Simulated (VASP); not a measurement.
# Band structure of LaTe₃, by element

LaTe₃, orthorhombic, space group Cmcm (No. 63), a = 4.306 Å, b = 26.428 Å and c = 4.310 Å. Calculated in VASP with the PBEsol functional (7 × 7 × 7 k-points). The size of the dots shows how much of each state lies on each element, as shares of the weight projected on atoms.

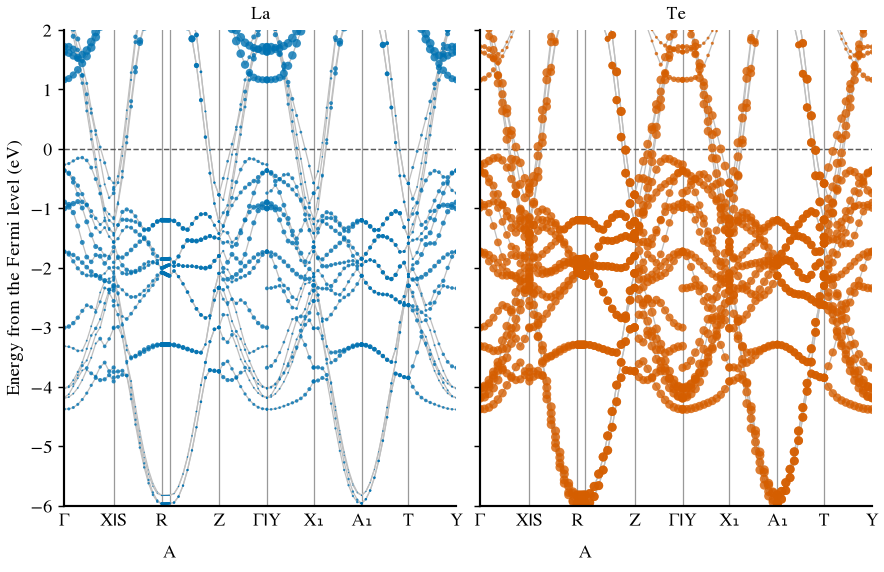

Within 0.3 eV of the Fermi level the states on these lines have 91 % of their weight on Te and 9 % on La. Spin–orbit coupling is left out; with Te in the crystal it would split and shift some of these bands, gaps included.

Measured cost: 1.9 min on 8 MPI ranks of Intel Xeon 6975P-C (Granite Rapids), shared host (VASP, SCF and bands, PBEsol, LaTe3, 8 atoms, k-mesh 7×7×7, cutoff 400 eV).
